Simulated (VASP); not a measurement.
# The band structure of GaCuSe₂

GaCuSe₂, tetragonal, space group I4̄2d (No. 122); a = 5.619 Å and c = 11.026 Å. The plot shows bands taken from a PBEsol calculation by VASP (4 × 4 × 4 k-points). Dots are the computed points. Zero is the top of the valence band.

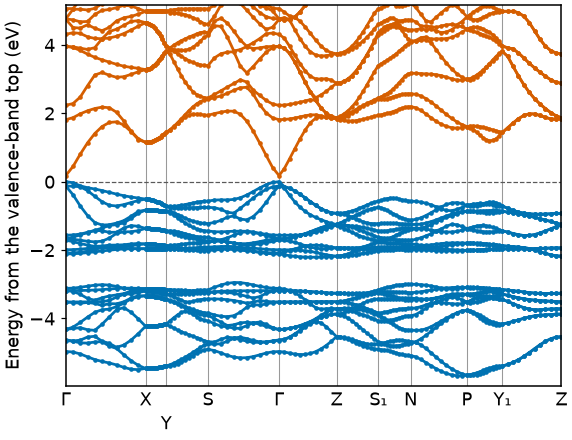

**Where on the path is the highest filled state?** At Γ.

**Where does the lowest empty state lie?** At Γ.

**Is the gap on this path direct, and how large is it?** Direct, 0.18 eV.

PBEsol as a rule gives too small a gap, so the measured one is probably larger. The run leaves out spin–orbit coupling, which splits some of these bands by up to a few tenths of an eV.

Measured cost: 76 s on 8 MPI ranks of Intel Xeon 6975P-C (Granite Rapids), shared host (VASP, SCF and bands, PBEsol, GaCuSe2, 8 atoms, k-mesh 4×4×4, cutoff 400 eV).
